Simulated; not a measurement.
# Lattice dynamics of MgO (Periclase, Fm-3m)

How does MgO (Periclase, Fm-3m) vibrate, and is this structure a minimum?

Method: DFT PBEsol, scalar-relativistic, plane waves, PAW.

Experimental background.

For MgO, rock-salt (unstrained reference value), “Band gap bowing in NixMg1−xO” (2016, pmc:4977526) quotes earlier work: lattice constant a (cubic lattice constant, quoted from earlier experiment) 4.212 Å [literature experimental value used as input for Vegard's law in the calculations; sample …].

For MgO, rocksalt (bulk crystal), “Electronic structure of alkaline earth and post-transition metal oxides” (2009, arxiv:0908.1581) quotes earlier work: band gap (literature experimental gap) 7.83 eV [Literature value based on experiment; other listed experimental values range from 7.7 to …].

For MgO, rocksalt (wedged single crystal slab, 295 K), “Infrared Optical Properties of Ferropericlase (Mg1-xFexO): Experiment and Theory” (2007, arxiv:0704.2267) gives, by infrared reflectance, oscillator fit: ε∞ (high-frequency dielectric constant) 2.95 ± 0.1; infrared mode (TO phonon at Gamma (T1u)) 396.5 cm⁻¹.

The database entry behind the starting cell differs from later determinations by our own check (about 0.1 % long), so it need not match the best structure at ambient conditions.

**1. The structure**

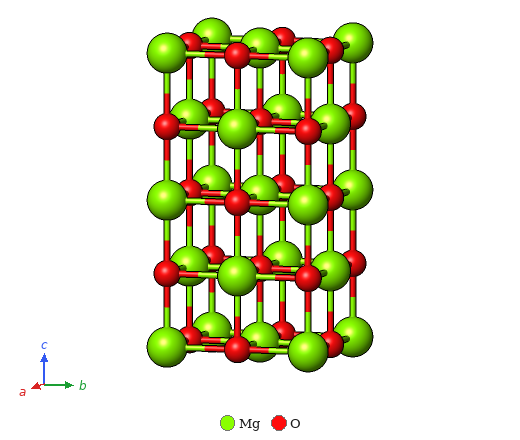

Start, viewed slightly off an axis; magnesium green, oxygen red. 1×1×2 cells are drawn. This picture shows the conventional cell, with its axes. Some periodic images of atoms are drawn too.

**2. Relaxation**

The cell and atoms are relaxed, since residual forces and stress would shift the frequencies.

input.yaml

```yaml
crystal:
  lattice:
    - [0.0, 2.1085, 2.1085]
    - [2.1085, 0.0, 2.1085]
    - [2.1085, 2.1085, 0.0]
  atoms:
    - { symbol: Mg, position: [0.0, 0.0, 0.0] }
    - { symbol: O, position: [0.5, 0.5, 0.5] }
kpoints:
  mp_grid: { grid: [8, 8, 8] }
hamiltonian:
  xc: pbesol
scf:
  occupations: { method: gaussian, width: 0.02 }
output:
  forces: true
  stress: true
  eigenvalues: true
relax:
  adjacent_minimum: "off"
  f_tol: 0.005
  max_steps: 80
  cell: { stress_tol: 0.05 }
```

The run is started by

```console
$ dft run input.yaml --threads 4 --pin off --max-ram 7168MiB --backend cpu --events-out ev --progress --plain --runs-dir out
```

Numbers of over 12 decimals in the logs are rounded to 6 here.

What it wrote:

```text
Engine: dft, x86_64-unknown-linux-gnu
Pseudopotentials: kind: paw
Pseudopotential: Mg, paw, valence charge 10, recommended cutoff 420 eV (normal), Mg.paw
Pseudopotential: O, paw, valence charge 6, recommended cutoff 420 eV (normal), O.paw
Functional definition: PBEsol
  exchange = pbesol_x
  correlation = pbesol_c
Crystal: 2 atoms, lattice volume = 18.748 Å³
Basis set: ecut = 420 eV, 339 PW (Γ), exchange–correlation on 40×40×40 points (8 copies of the dense FFT grid, shifted against one another)
Bands: 12, of which v1, the nominal top of the filled ones, is band 8 counted from 1 (7 counted from 0)
Symmetry: 48 space group operations
Space group: Fm-3m (ITA 225), of the structure as read, at distance tolerance 2.7e-5 Å
k-points: 29 of 512
Non-local potential: Mg, projectors of the file, l = 0: 3, l = 1: 2, l = 2: 1
Non-local potential: O, projectors of the file, l = 0: 2, l = 1: 2, l = 2: 1
PAW form: soft (Blöchl's): semilocal exchange-correlation on the pseudo side does not see the compensation charge
PAW frozen core: Mg, regenerated for the run's functional, and the local potential with it (the file was generated under x = pbe(κ = 0.804, μ = 0.219515), c = pbe(β = 0.066725))
PAW frozen core: O, regenerated for the run's functional, and the local potential with it (the file was generated under x = pbe(κ = 0.804, μ = 0.219515), c = pbe(β = 0.066725))
PAW one-centre angular grid: Mg, 110 points (default); XC on 64 Gauss nodes
PAW one-centre angular grid: O, 110 points (default); XC on 64 Gauss nodes
Initial density: superposition of atomic densities (neutral atoms: chi_scale 0, normalization atom), corrected by the library's trained network
Initial wavefunctions: pseudopotential atomic-orbital guess
Functional: x = pbesol(κ = 0.804, μ = 0.123457), c = pbesol(β = 0.046)
SCF iter   1: F=—  HF=-2475.880196 eV  |F-HF|=—  |Δ(HF+E_count)|=         —  Δρ=1.44e-2  dr2=3.11e-2  ethr=1.77e-3  ⟨swp⟩=6.0  Hψ=2041  notcnv=0
preconditioner: auto → none  [insulator: Δε(μ)=4.475 eV  Ē_g=18.253 eV  σ=0.020 eV  W_gap=1.00  n_scr=8 (ndim 8)  ℏωp=24.3 eV  f_vac=0.000  D(μ)=0.00/eV (n_scr^D=0)  ε∞_Penn≈2.8]
SCF iter   2: F=—  HF=-2475.872058 eV  |F-HF|=—  |Δ(HF+E_count)|=   8.14e-3  Δρ=4.11e-3  dr2=3.09e-3  ethr=1.94e-4  ⟨swp⟩=2.0  Hψ=684  notcnv=0
SCF iter   3: F=—  HF=-2475.871308 eV  |F-HF|=—  |Δ(HF+E_count)|=   7.50e-4  Δρ=6.65e-4  dr2=4.46e-5  ethr=1.93e-5  ⟨swp⟩=2.0  Hψ=547  notcnv=0
SCF iter   4: F=—  HF=-2475.871287 eV  |F-HF|=—  |Δ(HF+E_count)|=   2.16e-5  Δρ=1.31e-4  dr2=1.22e-6  ethr=2.79e-7  ⟨swp⟩=2.7  Hψ=545  notcnv=0
SCF iter   5: F=—  HF=-2475.871286 eV  |F-HF|=—  |Δ(HF+E_count)|=   1.17e-6  Δρ=4.30e-5  dr2=1.35e-7  ethr=7.62e-9  ⟨swp⟩=2.1  Hψ=491  notcnv=0
SCF iter   6: F=-2475.871286 eV  HF=-2475.871286 eV  |F-HF|=5.32e-10  |Δ(HF+E_count)|=   8.13e-8  Δρ=4.15e-6  dr2=1.69e-9  ethr=6.25e-10  ⟨swp⟩=5.0  Hψ=1591  notcnv=0
SCF 1 converged in 6 iterations: F = -2475.871286 eV  dr2 = 1.69e-9
  greatest PAW one-centre occupation: 1.000 electrons in one spin orbital (limit 2), on the Mg atom at site 0 (counted from 0), in its partial waves of l = 0
relax step   1: F+E_penalty+E_count = -2475.87128564 eV  Δ(F+E_penalty+E_count) = +0.000e0 eV  max|allowed force component| = 8.135e-30 eV/Å  Δτ_max = 0.0000 Å  P = -0.326 GPa  Ω = 18.748 Å³  (6 SCF iters, dr2 threshold 1.00e-7 eV, accepted)
Crystal: 2 atoms, lattice volume = 18.732 Å³
Initial density: handed on by an earlier stage of this run
Initial wavefunctions: those handed on with the density
iter 1 solved again at ethr=7.27e-9 eV; its pass at ethr=3.10e-3 eV (dr2=1.16e-6 eV) is discarded
SCF iter   1: F=—  HF=-2475.871393 eV  |F-HF|=—  |Δ(HF+E_count)|=         —  Δρ=8.80e-5  dr2=1.12e-6  ethr=7.27e-9  ⟨swp⟩=2.2  Hψ=2380  notcnv=0
preconditioner: auto → none  [insulator: Δε(μ)=4.609 eV  Ē_g=18.372 eV  σ=0.020 eV  W_gap=1.00  n_scr=8 (ndim 8)  ℏωp=24.3 eV  f_vac=0.000  D(μ)=0.00/eV (n_scr^D=0)  ε∞_Penn≈2.7]
iter 2 did not close the SCF: its close was put off for the readings that it lacked (scf_convergence_deferred on its scf_iter line)
SCF iter   2: F=-2475.871379 eV  HF=-2475.871379 eV  |F-HF|=5.52e-8  |Δ(HF+E_count)|=   1.43e-5  Δρ=2.97e-5  dr2=1.34e-7  ethr=7.00e-9  ⟨swp⟩=2.9  Hψ=553  notcnv=0
iter 3 did not close the SCF: its close was put off for the readings that it lacked (scf_convergence_deferred on its scf_iter line)
SCF iter   3: F=-2475.871379 eV  HF=-2475.871379 eV  |F-HF|=1.08e-9  |Δ(HF+E_count)|=   5.80e-9  Δρ=5.29e-6  dr2=2.85e-9  ethr=8.40e-10  ⟨swp⟩=2.0  Hψ=436  notcnv=0
iter 4 did not close the SCF: its close was put off for the readings that it lacked (scf_convergence_deferred on its scf_iter line)
SCF iter   4: F=-2475.871379 eV  HF=-2475.871379 eV  |F-HF|=2.64e-11  |Δ(HF+E_count)|=   1.25e-9  Δρ=5.45e-7  dr2=5.84e-11  ethr=1.78e-11  ⟨swp⟩=2.1  Hψ=438  notcnv=0
iter 5 did not close the SCF: its close was put off for the readings that it lacked (scf_convergence_deferred on its scf_iter line)
SCF iter   5: F=-2475.871379 eV  HF=-2475.871379 eV  |F-HF|=0.00e0  |Δ(HF+E_count)|=    0.00e0  Δρ=1.22e-7  dr2=1.14e-12  ethr=1.00e-12  ⟨swp⟩=1.5  Hψ=384  notcnv=0
SCF iter   6: F=-2475.871379 eV  HF=-2475.871379 eV  |F-HF|=0.00e0  |Δ(HF+E_count)|=  4.55e-13  Δρ=7.61e-9  dr2=4.41e-15  ethr=1.00e-12  ⟨swp⟩=1.0  Hψ=812  notcnv=0
SCF 2 converged in 6 iterations: F = -2475.871379 eV  dr2 = 4.41e-15
relax step   2: F+E_penalty+E_count = -2475.87137881 eV  Δ(F+E_penalty+E_count) = -9.316e-5 eV  max|allowed force component| = 5.358e-30 eV/Å  Δτ_max = 0.0000 Å  P = -0.183 GPa  Ω = 18.732 Å³  energy of the carried Pulay correction = +6.723e-5 eV  (6 SCF iters, dr2 threshold 2.00e-7 eV, accepted)
Crystal: 2 atoms, lattice volume = 18.711 Å³
iter 1 solved again at ethr=1.11e-8 eV; its pass at ethr=3.10e-3 eV (dr2=1.78e-6 eV) is discarded
SCF iter   1: F=—  HF=-2475.871491 eV  |F-HF|=—  |Δ(HF+E_count)|=         —  Δρ=1.09e-4  dr2=1.72e-6  ethr=1.11e-8  ⟨swp⟩=2.2  Hψ=2382  notcnv=0
preconditioner: auto → none  [insulator: Δε(μ)=4.620 eV  Ē_g=18.385 eV  σ=0.020 eV  W_gap=1.00  n_scr=8 (ndim 8)  ℏωp=24.3 eV  f_vac=0.000  D(μ)=0.00/eV (n_scr^D=0)  ε∞_Penn≈2.7]
SCF iter   2: F=—  HF=-2475.871477 eV  |F-HF|=—  |Δ(HF+E_count)|=   1.43e-5  Δρ=3.73e-5  dr2=2.09e-7  ethr=1.07e-8  ⟨swp⟩=2.7  Hψ=533  notcnv=0
iter 3 did not close the SCF: its close was put off for the readings that it lacked (scf_convergence_deferred on its scf_iter line)
SCF iter   3: F=-2475.871477 eV  HF=-2475.871477 eV  |F-HF|=1.86e-9  |Δ(HF+E_count)|=   4.14e-9  Δρ=6.72e-6  dr2=4.61e-9  ethr=1.31e-9  ⟨swp⟩=2.0  Hψ=443  notcnv=0
iter 4 did not close the SCF: its close was put off for the readings that it lacked (scf_convergence_deferred on its scf_iter line)
SCF iter   4: F=-2475.871477 eV  HF=-2475.871477 eV  |F-HF|=3.68e-11  |Δ(HF+E_count)|=   2.34e-9  Δρ=6.49e-7  dr2=8.33e-11  ethr=2.88e-11  ⟨swp⟩=2.3  Hψ=475  notcnv=0
iter 5 did not close the SCF: its close was put off for the readings that it lacked (scf_convergence_deferred on its scf_iter line)
SCF iter   5: F=-2475.871477 eV  HF=-2475.871477 eV  |F-HF|=4.55e-13  |Δ(HF+E_count)|=  2.27e-12  Δρ=1.53e-7  dr2=1.74e-12  ethr=1.00e-12  ⟨swp⟩=2.1  Hψ=449  notcnv=0
SCF iter   6: F=-2475.871477 eV  HF=-2475.871477 eV  |F-HF|=4.55e-13  |Δ(HF+E_count)|=  9.09e-13  Δρ=7.90e-9  dr2=4.84e-15  ethr=1.00e-12  ⟨swp⟩=1.0  Hψ=812  notcnv=0
SCF 3 converged in 6 iterations: F = -2475.871477 eV  dr2 = 4.84e-15
relax step   3: F+E_penalty+E_count = -2475.87147657 eV  Δ(F+E_penalty+E_count) = -9.776e-5 eV  max|allowed force component| = 3.796e-30 eV/Å  Δτ_max = 0.0000 Å  P = +0.000 GPa  Ω = 18.711 Å³  energy of the carried Pulay correction = +1.531e-4 eV  (6 SCF iters, dr2 threshold 8.39e-8 eV, accepted)
Initial wavefunctions: pseudopotential atomic-orbital guess (no wavefunctions were taken with the density)
iter 1 solved again at ethr=6.65e-8 eV; its pass at ethr=3.10e-3 eV (dr2=1.06e-5 eV) is discarded
SCF iter   1: F=—  HF=-2475.871294 eV  |F-HF|=—  |Δ(HF+E_count)|=         —  Δρ=2.42e-5  dr2=1.72e-8  ethr=6.65e-8  ⟨swp⟩=3.1  Hψ=2978  notcnv=0
preconditioner: auto → none  [insulator: Δε(μ)=4.619 eV  Ē_g=18.384 eV  σ=0.020 eV  W_gap=1.00  n_scr=8 (ndim 8)  ℏωp=24.3 eV  f_vac=0.000  D(μ)=0.00/eV (n_scr^D=0)  ε∞_Penn≈2.7]
SCF iter   2: F=—  HF=-2475.871278 eV  |F-HF|=—  |Δ(HF+E_count)|=   1.59e-5  Δρ=1.07e-5  dr2=2.58e-9  ethr=1.07e-10  ⟨swp⟩=2.0  Hψ=581  notcnv=0
SCF iter   3: F=—  HF=-2475.871278 eV  |F-HF|=—  |Δ(HF+E_count)|=   4.82e-9  Δρ=2.30e-6  dr2=1.19e-10  ethr=1.62e-11  ⟨swp⟩=2.0  Hψ=460  notcnv=0
iter 4 did not close the SCF: its close was put off for the readings that it lacked (scf_convergence_deferred on its scf_iter line)
SCF iter   4: F=-2475.871278 eV  HF=-2475.871278 eV  |F-HF|=4.09e-12  |Δ(HF+E_count)|=  2.81e-10  Δρ=2.06e-7  dr2=1.56e-12  ethr=1.00e-12  ⟨swp⟩=2.2  Hψ=534  notcnv=0
iter 5 did not close the SCF: its close was put off for the readings that it lacked (scf_convergence_deferred on its scf_iter line)
SCF iter   5: F=-2475.871278 eV  HF=-2475.871278 eV  |F-HF|=4.55e-13  |Δ(HF+E_count)|=  3.18e-12  Δρ=5.26e-8  dr2=1.58e-13  ethr=1.00e-12  ⟨swp⟩=1.0  Hψ=348  notcnv=0
iter 6 did not close the SCF: its close was put off for the readings that it lacked (scf_convergence_deferred on its scf_iter line)
SCF iter   6: F=-2475.871278 eV  HF=-2475.871278 eV  |F-HF|=4.55e-13  |Δ(HF+E_count)|=  4.55e-13  Δρ=2.54e-9  dr2=3.41e-16  ethr=1.00e-12  ⟨swp⟩=1.0  Hψ=348  notcnv=0
iter 7 did not close the SCF: its close was put off for the readings that it lacked (scf_convergence_deferred on its scf_iter line)
SCF iter   7: F=-2475.871278 eV  HF=-2475.871278 eV  |F-HF|=9.09e-13  |Δ(HF+E_count)|=  4.55e-13  Δρ=6.04e-10  dr2=2.59e-17  ethr=1.00e-12  ⟨swp⟩=1.0  Hψ=348  notcnv=0
SCF iter   8: F=-2475.871278 eV  HF=-2475.871278 eV  |F-HF|=0.00e0  |Δ(HF+E_count)|=  4.55e-13  Δρ=8.74e-11  dr2=9.05e-19  ethr=1.00e-12  ⟨swp⟩=2.0  Hψ=972  notcnv=0
SCF 4 converged in 8 iterations: F = -2475.871278 eV  dr2 = 9.05e-19
relax step   4: F+E_penalty+E_count = -2475.87127792 eV  Δ(F+E_penalty+E_count) = +1.987e-4 eV  max|allowed force component| = 7.001e-30 eV/Å  Δτ_max = 0.0000 Å  P = -0.016 GPa  Ω = 18.711 Å³  stress off target by 1.57e-2 GPa  SCF on the basis re-selected at this cell (its energy is not comparable with the rows above)  (8 SCF iters)
basis re-selected at this cell: Δ(F+E_penalty+E_count) = +1.987e-4 eV, ΔP = -0.016 GPa vs the last step (what re-selecting the basis moved, of the pressure what is left beyond the Pulay correction that the steps carried, after the strain that the cell walked since its last selection, with what the two solves' SCF thresholds leave and, on support functions, any second-order correction that the steps lacked; it is no m [...]
SCF converged after 8 iterations
Free energy (F): -2475.871278 eV
Harris-Foulkes:  -2475.871278 eV  (|F-HF|=0.00e0)
Internal energy: -2475.871278 eV  (E = F + TS)
E sigma→0 (E₀):  -2475.871278 eV
Fermi energy:    10.304225 eV
--- Per-component energies (eV) ---
  E_band       = -292.433378
  E_kinetic    = 254.942228
  E_local      = -1601.941832  (includes V_loc(G=0)·N_el)
  E_nonlocal   = 143.743486
  E_hartree    = 552.985593
  E_xc         = -103.900052
  E_vxc        = -133.876491  (∫ρ·V_xc dr)
  E_paw        = -433.089392  (= ΣΔE_a)
  E_vpaw       = -61.274471  (= ΣTr[D̂ρ^β])
  E_aug_tail   = 0.002515  (compensation charges beyond the density's cutoff)
  E_ewald      = -1288.707975
  E_core_change = 0.094150  (= ΣΔE_core)
  E_smearing   = -0.000000  (= −TS)
  E_closure    = 0.000000  (closes the sum)
  Σ components = -2475.871278   (vs F -2475.871278, Δ=0.00e0)
--- Forces (eV/Å), atoms counted from 1 ---
  atom   1  Mg    -0.00000000    -0.00000000    -0.00000000
  atom   2  O      0.00000000     0.00000000     0.00000000
  max |Σ_I F_I| component: 1.33e-29 eV/Å
--- Stress (GPa, compression-positive) ---
       -0.015655      -0.000000      -0.000000
       -0.000000      -0.015655      -0.000000
       -0.000000      -0.000000      -0.015655
  P = ⅓ Tr σ = -0.0157 GPa (-0.157 kbar)
--- Band table (eV; the first three rows and the last of 29) ---
  k-point 0: bands = [... 4 lower, -9.1921, 7.9946, 7.9946, 7.9946, 12.6138, 23.6607, 23.6607, 23.6607]
  k-point 1: bands = [... 4 lower, -9.0208, 7.0258, 7.8906, 7.8906, 13.5343, 21.9496, 24.0166, 24.0166]
  k-point 2: bands = [... 4 lower, -8.5763, 5.3065, 7.6521, 7.6521, 14.9704, 20.4082, 24.5088, 24.5088]
  k-point 28: bands = [... 4 lower, -7.5577, 5.0176, 5.0176, 6.2069, 19.4919, 19.4919, 20.0516, 23.3757]
--- Relaxed structure (3 steps of the walk, 3 accepted, 1 SCFs on fresh bases) ---
  F+E_penalty+E_count = -2475.87127792 eV   max|allowed force component| = 7.001e-30 eV/Å   (the final SCF, on the basis selected at the relaxed cell)
  cell:  # Å, volume = 18.7107 Å³
    - [0, 2.107107, 2.107107]
    - [2.107107, 0, 2.107107]
    - [2.107107, 2.107107, 0]
  atoms:
    - { symbol: Mg, position: [0, 0, 0] }
    - { symbol: O, position: [0.5, 0.5, 0.5] }
```

Run time: 1.4 s. Hardware: 4 threads of Intel Xeon Platinum 8259CL at 2.50GHz (Skylake/Cascade Lake), shared host; peak memory 0.34 GiB; 3.8 s of CPU time.

Little changed from the start: no atom moved by 0.005 Å and no cell edge by 0.1 %.

This step gave:

| Quantity | Value |
| --- | --- |
| pressure | -0.01566 GPa |
| gap on the k-mesh | 4.619 eV |
| volume per atom | 9.355 Å³ |
| direct gap on mesh | 4.619 eV |

In this step the volume went from 9.37 to 9.36 Å³/atom.

**3. Relaxing to small forces for the phonons**

Phonons need a cell at rest on their own settings, so the relaxation is repeated with tight tolerances on forces and stress on the k mesh and occupations of the first response run.

input.yaml, the sections that differ from step 2:

```yaml
crystal:
  lattice:
    - [0.0, 2.1071074871, 2.1071074871]
    - [2.1071074871, 0.0, 2.1071074871]
    - [2.1071074871, 2.1071074871, 0.0]
  atoms:
    - { symbol: Mg, position: [0.0, 0.0, 0.0] }
    - { symbol: O, position: [0.5, 0.5, 0.5] }
scf:
  occupations: { method: fixed }
relax:
  adjacent_minimum: "off"
  f_tol: 0.001
  max_steps: 60
  cell: { stress_tol: 0.01 }
# kpoints, hamiltonian, output: as in step 2
```

What it wrote:

```text
[...]
Crystal: 2 atoms, lattice volume = 18.711 Å³
Basis set: ecut = 420 eV, 339 PW (Γ), exchange–correlation on 40×40×40 points (8 copies of the dense FFT grid, shifted against one another)
Bands: 12, of which v1, the nominal top of the filled ones, is band 8 counted from 1 (7 counted from 0)
Symmetry: 48 space group operations
[...]
k-points: 29 of 512
[...]
k-point 28: bands = [... 4 lower, -7.5573, 5.0179, 5.0179, 6.2073, 19.4927, 19.4927, 20.0526, 23.3768]
--- Relaxed structure (2 steps of the walk, 2 accepted, 1 SCFs on fresh bases) ---
[...]
cell:  # Å, volume = 18.7099 Å³
    - [0, 2.107078, 2.107078]
    - [2.107078, 0, 2.107078]
    - [2.107078, 2.107078, 0]
  atoms:
    - { symbol: Mg, position: [0, 0, 0] }
    - { symbol: O, position: [0.5, 0.5, 0.5] }
[key lines of the parts left out:]
SCF converged after 6 iterations
Free energy (F): -2475.871281 eV
Fermi energy:    7.995109 eV
P = ⅓ Tr σ = -0.0091 GPa (-0.091 kbar)
```

Elapsed: 0.96 s, on 4 threads; peak memory 0.33 GiB.

Little changed from the start: no atom moved by 0.005 Å and no cell edge by 0.1 %.

This step gave:

| Item | Value |
| --- | --- |
| pressure | -0.009081 GPa |
| gap on the k-mesh | 4.620 eV |
| direct gap on mesh | 4.620 eV |

The forces vanish by symmetry and the pressure is -0.009 GPa, within the tolerances set. The cell now holds 9.35 Å³/atom.

(Part 1 of 3 ends here.)

[Logs are printed without paths, hosts, clocks, repeated set-up lines and the standing remarks that a program may print on its own settings, such as how far it seeks lower states.]

[Hosts, paths, dates, database ids (printed as entryN), source tags and the programs' standing remarks are cut or masked in the printed files.]
